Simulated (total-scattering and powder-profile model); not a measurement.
# Sr₂GaSbO₆ on a powder diffractometer, simulated

Sr₂GaSbO₆ in the tetragonal space group I4/m, with a = 5.595 Å and c = 8.106 Å (computed by DFT). The scan is simulated, not measured: kinematic lines for neutrons of 2.41 Å (nuclear scattering alone), an instrument's peak width, a microstrain of 0.1 %, a background and counting noise; each point is the mean of three steps.

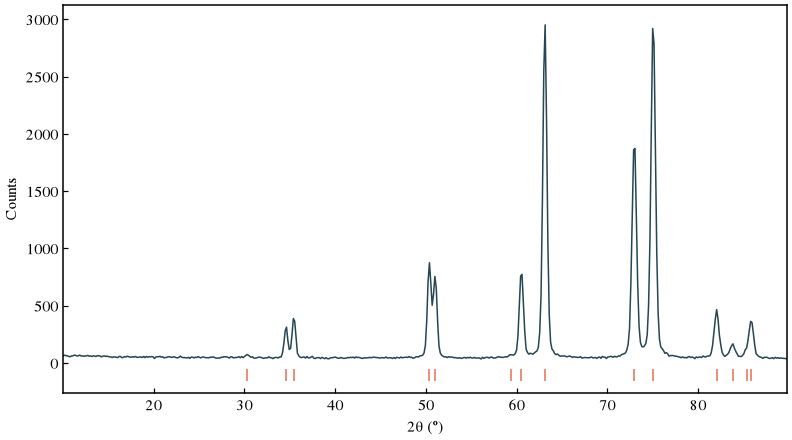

The ticks mark the lines that reach 0.4 % of the strongest; all 11 that reach 3 % of the strongest form maxima of their own. The highest peak, at 75.05°, is (220) with d = 1.978 Å. Between the peaks the scan holds about 43 counts, which scatter by about 4 by chance, so lines under some 0.4 % of the highest peak are lost in noise.
